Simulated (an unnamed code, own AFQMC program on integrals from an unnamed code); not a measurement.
# Al₃H (singlet): quantum Monte Carlo beside coupled cluster at distance Al1–H4 = 4.329 Å, cc-pVDZ, part 2 of 2

unnamed code, Gaussian basis, and an in-house AFQMC program on its integrals; all values are calculated; cc-pVDZ, frozen cores.

## Step 12: UHF

The input, in.yaml:

```yaml
crystal:
  periodic: [false, false, false]
  atoms:
    - {symbol: Al, position_ang: [0.000000, 0.000001, 1.426882]}
    - {symbol: Al, position_ang: [0.000000, 1.197487, -0.820952]}
    - {symbol: Al, position_ang: [0.000000, -1.197488, -0.820950]}
    - {symbol: H, position_ang: [0.000000, 0.000005, 5.755882]}
basis:
  gaussian: {orbitals: cc-pVDZ}
magnetization: {spin_polarized: true, initial_magnetization: 0}
hamiltonian: {xc: hf}
output: {orbitals: {seedname: orbitals}}
```

Run with:

```
$ dft run in.yaml --threads 1 --pin off --events-out ev --progress --plain --max-ram 1843MiB
```

Log, shortened:

```text
Functional definition: HF
  name "HF"
  cite "Fock, Z. Phys. 61, 126 (1930) doi:10.1007/BF01340294"
  parent pbe
[...]
589 factors; integrals over basis functions are off by at most 6.1e-4 eV
[...]
mean field -19760.22522146 eV, -726.1748829270 hartree, gradient 2.0e-6 eV, S^2 2.166780; 11 other end points of the search recorded, 0 dependent functions left out
reference -19760.22522146 eV, -726.1748829270 hartree; 20, 20 occupied and 39, 39 virtual orbitals, 589 factors
Total energy: -19760.22522146 eV, -726.1748829270 hartree
```

Wall time 21 s (1 thread of Intel Xeon Platinum 8259CL at 2.50GHz (Skylake/Cascade Lake), shared host).

From the report: ⟨S²⟩ of the determinant 2.167 (pure singlet: 0.00). The determinant is far from a pure spin state, so its energy mixes those of several spin states (harmless only where they are near-degenerate, as at dissociation).

## Step 13: CCSD(T) on UHF

in.yaml: that of step 12 with these lines changed.

```diff
@@ -10,3 +10,2 @@
 magnetization: {spin_polarized: true, initial_magnetization: 0}
-hamiltonian: {xc: hf}
-output: {orbitals: {seedname: orbitals}}
+correlation: {method: ccsd_t, electrons: outside_noble_gas, hamiltonian_folder: ham}
```

The command is unchanged.

Log, shortened:

```text
Functional definition: HF
  name "HF"
  cite "Fock, Z. Phys. 61, 126 (1930) doi:10.1007/BF01340294"
  parent pbe
[...]
589 factors; integrals over basis functions are off by at most 6.1e-4 eV
[...]
mean field -19760.22522146 eV, -726.1748829270 hartree, gradient 2.6e-6 eV, S^2 2.166780; 29 other end points of the search recorded, 0 dependent functions left out
determinant -19760.22522146 eV, -726.1748829270 hartree, with singles and doubles -19764.90184465 eV, -726.3467456593 hartree
determinant -19760.18636922 eV, -726.1734551333 hartree, with singles and doubles -19765.05494037 eV, -726.3523718230 hartree
determinant -19760.17720593 eV, -726.1731183888 hartree, with singles and doubles -19764.88208855 eV, -726.3460196361 hartree
determinant -19760.07767175 eV, -726.1694605750 hartree, with singles and doubles -19764.62373143 eV, -726.3365251868 hartree
[...]
determinant -19760.22522146 eV, -726.1748829270 hartree, with singles and doubles -19764.92835815 eV, -726.3477200125 hartree
determinant -19760.18636922 eV, -726.1734551333 hartree, with singles and doubles -19765.17210387 eV, -726.3566775024 hartree
determinant -19760.17720593 eV, -726.1731183888 hartree, with singles and doubles -19764.90925741 eV, -726.3470180731 hartree
determinant -19760.03418319 eV, -726.1678624002 hartree, with singles and doubles -19765.20963164 eV, -726.3580566226 hartree
[...]
15 core orbitals not correlated: weight in the atoms' cores, before any rotation towards them, 1.000 or more for the frozen orbitals, at most 0.000 for the correlated occupied ones
reference -19760.03418319 eV, -726.1678624002 hartree; 5, 5 occupied and 39, 39 virtual orbitals, 589 factors
second order -4.11818006 eV of doubles, -0.00000000 eV of singles
cycle   1  -5.17544932 eV  change   -8.7e-7 eV  update   3.6e-6
perturbative correction -0.45241911 eV, -0.0166260956 hartree
Total energy: -19765.66205162 eV, -726.3746827503 hartree
```

Run time: 2.2 min. Hardware: 1 thread of Intel Xeon Platinum 8259CL at 2.50GHz (Skylake/Cascade Lake), shared host.

From the report: ⟨S²⟩ of the determinant 1.498 (pure singlet: 0.00); correlation -5.6279 eV; T1 0.076; largest double amplitude 0.08. The determinant is far from a pure spin state, so its energy mixes those of several spin states (harmless only where they are near-degenerate, as at dissociation).

This run also writes the integrals to the folder ham.

## Step 14: CCSDT(Q) on UHF

in.yaml: that of step 13 with these lines changed.

```diff
@@ -10,2 +10,2 @@
 magnetization: {spin_polarized: true, initial_magnetization: 0}
-correlation: {method: ccsd_t, electrons: outside_noble_gas, hamiltonian_folder: ham}
+correlation: {method: ccsdt_q, electrons: outside_noble_gas}
```

The command is unchanged.

Log, shortened:

```text
Functional definition: HF
  name "HF"
  cite "Fock, Z. Phys. 61, 126 (1930) doi:10.1007/BF01340294"
  parent pbe
[...]
1096 factors; integrals over basis functions are off by at most 2.5e-7 eV
[...]
mean field -19760.22526254 eV, -726.1748844365 hartree, gradient 3.3e-6 eV, S^2 2.166782; 44 other end points of the search recorded, 0 dependent functions left out
determinant -19760.22526254 eV, -726.1748844365 hartree, with singles and doubles -19764.90189125 eV, -726.3467473719 hartree
determinant -19760.18641811 eV, -726.1734569303 hartree, with singles and doubles -19765.05498929 eV, -726.3523736209 hartree
determinant -19760.17725087 eV, -726.1731200404 hartree, with singles and doubles -19764.88213977 eV, -726.3460215182 hartree
determinant -19760.12820299 eV, -726.1713175638 hartree, with singles and doubles -19764.83816641 eV, -726.3444055272 hartree
[...]
determinant -19760.12820299 eV, -726.1713175638 hartree, with singles and doubles -19764.87828703 eV, -726.3458799325 hartree
determinant -19760.05497431 eV, -726.1686264597 hartree, with singles and doubles -19764.90571232 eV, -726.3468877934 hartree
determinant -19760.03422938 eV, -726.1678640975 hartree, with singles and doubles -19765.20967856 eV, -726.3580583469 hartree
15 core orbitals not correlated: weight in the atoms' cores, before any rotation towards them, 1.000 or more for the frozen orbitals, at most 0.000 for the correlated occupied ones
reference -19760.03422938 eV, -726.1678640975 hartree; 5, 5 occupied and 39, 39 virtual orbitals, 1096 factors
second order -4.11819418 eV of doubles, -0.00000000 eV of singles
cycle   1  -4.55203396 eV  change   -4.3e-1 eV  update   1.5e-1
[...]
cycle  42  -5.69003047 eV  change    4.6e-7 eV  update   8.5e-7
perturbative correction -0.06316948 eV, -0.0023214357 hartree
Total energy: -19765.78742933 eV, -726.3792902960 hartree
```

Wall time 5.2 min (1 thread of Intel Xeon Platinum 8259CL at 2.50GHz (Skylake/Cascade Lake), shared host); peak memory 0.6 GiB.

From the report: ⟨S²⟩ of the determinant 1.498 (pure singlet: 0.00); correlation -5.7532 eV; T1 0.084; largest double amplitude 0.10. The determinant is far from a pure spin state, so its energy mixes those of several spin states (harmless only where they are near-degenerate, as at dissociation).

## Step 15: Phaseless AFQMC, CISD trial on UHF

It reads the integrals that the CCSD(T) run on this determinant wrote.

Run with:

```
$ afqmc ham --method phaseless --trial cisd --walkers 60 --populations 1 --least-time 40 --time-step 0.005 --steps-per-block 50 --equilibration-blocks 40 --max-blocks 300 --target-error 0.00076 --factor-cut 1e-05 --start spin_pure --seed 5522 --release-times 0.24,0.51,0.99,1.62,2.4 --release-step 0.03 --release-every 4 --taylor-order 6
```

Log:

```text
orbitals 44  electrons 5 5  factors 328 of 589
reference energy -726.16786240 Eh
CCSD correlation -0.19019394 Eh in 22 cycles, weight of the determinant in the CISD state 0.7145
energy of the start -726.332135 Eh
 block  time / (1/Eh)  mean weight  energy / Eh
     1     0.250  0.9997  -726.336652
     2     0.500  0.9973  -726.342384
     3     0.750  0.9999  -726.347431
     4     1.000  0.9999  -726.350570
     5     1.250  0.9994  -726.356601
     6     1.500  1.0003  -726.363366
     7     1.750  1.0007  -726.367178
     8     2.000  0.9996  -726.367080
     9     2.250  1.0009  -726.374180
    10     2.500  1.0000  -726.372719
    17     4.250  0.9992  -726.381889
    25     6.250  1.0003  -726.366866
    33     8.250  1.0020  -726.366534
    41    10.250  0.9985  -726.377547
    49    12.250  0.9994  -726.387051
    57    14.250  0.9995  -726.378183
    65    16.250  1.0002  -726.372193
    73    18.250  0.9995  -726.366978
    81    20.250  1.0005  -726.366928
    89    22.250  0.9983  -726.366969
    97    24.250  1.0011  -726.375934
   105    26.250  1.0004  -726.373761
   113    28.250  0.9998  -726.375619
   121    30.250  1.0001  -726.374624
   129    32.250  0.9996  -726.382860
   137    34.250  1.0017  -726.374344
   145    36.250  1.0011  -726.377800
   153    38.250  1.0008  -726.382882
   161    40.250  1.0000  -726.395189
   169    42.250  1.0000  -726.366850
   177    44.250  1.0001  -726.364449
   185    46.250  0.9990  -726.374314
   193    48.250  1.0002  -726.364542
   201    50.250  1.0011  -726.375156
   209    52.250  1.0011  -726.372881
   217    54.250  1.0030  -726.373295
   225    56.250  1.0019  -726.378607
   233    58.250  1.0003  -726.367296
   241    60.250  1.0006  -726.380024
   249    62.250  0.9999  -726.386558
   257    64.250  0.9995  -726.371783
   265    66.250  1.0008  -726.377452
   273    68.250  1.0016  -726.382411
   281    70.250  0.9984  -726.394909
   289    72.250  1.0006  -726.355561
   297    74.250  1.0014  -726.361257
   305    76.250  0.9996  -726.363384
   313    78.250  1.0008  -726.377346
   321    80.250  1.0000  -726.375924
   329    82.250  0.9999  -726.365979
   337    84.250  0.9995  -726.366292
blocks merged  error / Eh  count
     1  0.000511  300
     2  0.000688  150
     4  0.000906  75
     8  0.001092  37
    16  0.001222  18
    32  0.001088  9
released: time / (1/Eh)  energy / Eh  error  mean overlap
  0.24  -726.375954  0.001265  1.0071
  0.51  -726.377134  0.001256  1.0134
  0.99  -726.378652  0.001107  1.0052
  1.62  -726.380258  0.001285  1.0035
  2.40  -726.379294  0.001211  1.0225
energy -726.375872 +/- 0.001222 Eh
```

Energy -19765.6944 ± 0.0333 eV. Caveats: constraint bias not in the error; error above the target.

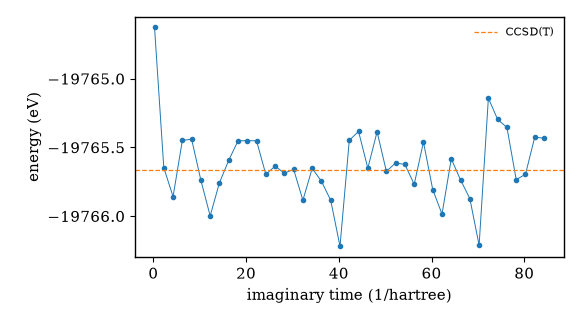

Block energies along the walk.

## Step 16: Phaseless AFQMC, single-determinant trial on UHF

It reads the integrals that the CCSD(T) run on this determinant wrote.

Run with:

```
$ afqmc ham --method phaseless --trial hf --walkers 120 --populations 1 --least-time 40 --time-step 0.005 --steps-per-block 20 --equilibration-blocks 160 --max-blocks 600 --target-error 0.00228 --factor-cut 1e-05 --start spin_pure --seed 1475 --taylor-order 6
```

Log:

```text
orbitals 44  electrons 5 5  factors 328 of 589
reference energy -726.16786240 Eh
CCSD correlation -0.19019394 Eh in 22 cycles, weight of the determinant in the CISD state 0.7145
energy of the start -726.177460 Eh
 block  time / (1/Eh)  mean weight  energy / Eh
     1     0.100  0.9998  -726.194643
     2     0.200  1.0007  -726.213247
     3     0.300  0.9998  -726.227844
     4     0.400  1.0001  -726.247332
     5     0.500  1.0014  -726.256244
     6     0.600  1.0006  -726.267333
     7     0.700  1.0010  -726.270973
     8     0.800  0.9999  -726.281189
     9     0.900  0.9995  -726.294835
    10     1.000  1.0008  -726.306696
    16     1.600  1.0001  -726.340408
    31     3.100  1.0009  -726.359563
    46     4.600  1.0018  -726.357041
    61     6.100  1.0007  -726.370458
    76     7.600  1.0012  -726.397303
    91     9.100  0.9995  -726.380465
   106    10.600  0.9997  -726.407216
   121    12.100  1.0002  -726.349553
   136    13.600  0.9992  -726.350172
   151    15.100  0.9999  -726.377840
   166    16.600  1.0008  -726.368305
   181    18.100  1.0001  -726.358509
   196    19.600  0.9998  -726.367238
   211    21.100  1.0009  -726.385072
   226    22.600  1.0005  -726.369685
   241    24.100  0.9989  -726.376446
   256    25.600  0.9996  -726.373341
   271    27.100  1.0005  -726.357760
   286    28.600  0.9997  -726.352003
   301    30.100  0.9987  -726.382763
   316    31.600  1.0020  -726.358294
   331    33.100  1.0015  -726.385329
   346    34.600  0.9998  -726.388063
   361    36.100  0.9993  -726.375218
   376    37.600  1.0004  -726.369406
   391    39.100  0.9990  -726.360833
   406    40.600  1.0004  -726.364963
   421    42.100  0.9998  -726.344719
   436    43.600  1.0007  -726.386418
   451    45.100  0.9996  -726.422094
   466    46.600  0.9998  -726.383398
   481    48.100  1.0002  -726.367388
   496    49.600  0.9994  -726.352232
   511    51.100  1.0007  -726.366163
   526    52.600  1.0000  -726.373247
   541    54.100  1.0000  -726.381200
   556    55.600  1.0009  -726.385336
   571    57.100  1.0004  -726.372358
   586    58.600  1.0004  -726.392011
   601    60.100  0.9995  -726.375586
blocks merged  error / Eh  count
     1  0.000748  450
     2  0.001011  225
     4  0.001375  112
     8  0.001774  56
    16  0.002100  28
    32  0.002329  14
energy -726.375596 +/- 0.002100 Eh
```

Hardware: 1 thread of Intel Xeon Platinum 8259CL at 2.50GHz (Skylake/Cascade Lake), shared host.

Energy -19765.6869 ± 0.0571 eV. Caveats: constraint bias not in the error.

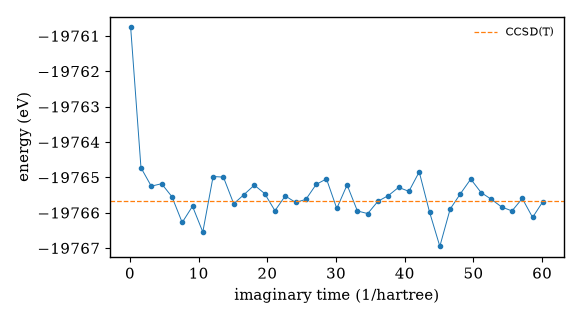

Block energies along the walk.

## Step 17: AFQMC on the ladder

On the RHF determinant, counted from CCSDT(Q) (a yardstick, not exact):

```
                                                             level  energy (eV)  from CCSDT(Q) (meV)  statistical error (meV)
                                                                HF  -19756.7834              +9173.5                                  
                                                               MP2  -19763.0777              +2879.2                                  
                                                              CCSD  -19764.6787              +1278.2                                  
                                                           CCSD(T)  -19766.2920               -335.1                                  
                                                          CCSDT(Q)  -19765.9569                  0.0                                  
Phaseless AFQMC, single-determinant trial, step 0.005, 120 walkers  -19764.1961              +1760.8                    108.5
```

On the UHF determinant, counted from CCSDT(Q) (a yardstick, not exact):

```csv
level,energy (eV),from CCSDT(Q) (meV),statistical error (meV)
HF,-19760.0342,+5753.2,
MP2,-19764.1524,+1635.1,
CCSD,-19765.2096,+577.8,
CCSD(T),-19765.6621,+125.4,
CCSDT(Q),-19765.7874,0.0,
"Phaseless AFQMC, CISD trial, step 0.005, 60 walkers",-19765.6944,+93.0,33.3
"Phaseless AFQMC, single-determinant trial, step 0.005, 120 walkers",-19765.6869,+100.5,57.1
```

The functionals' totals stand on their own zeros and serve differences with other points: PBE -19791.194 eV; r2SCAN -19799.783 eV; PBE0 -19792.870 eV; B3LYP -19803.495 eV; wB97M-V -19800.457 eV; B2PLYP -19792.111 eV.

## Step 18: Summary of results

This closing draws on all 2 parts.

| quantity | value |
| --- | --- |
| CCSD(T) on RHF from CCSDT(Q) | -335.1 meV |
| Phaseless AFQMC, single-determinant trial on RHF from CCSDT(Q) | +1760.8 ± 108.5 meV |
| CCSD(T) on UHF from CCSDT(Q) | +125.4 meV |
| Phaseless AFQMC, CISD trial on UHF from CCSDT(Q) | +93.0 ± 33.3 meV |
| Phaseless AFQMC, single-determinant trial on UHF from CCSDT(Q) | +100.5 ± 57.1 meV |

On UHF the phaseless walk with the CISD trial lies +93.0 meV from CCSDT(Q), within three error bars. Error bars are statistical and leave out the constraint, the time step and what remains of the start.
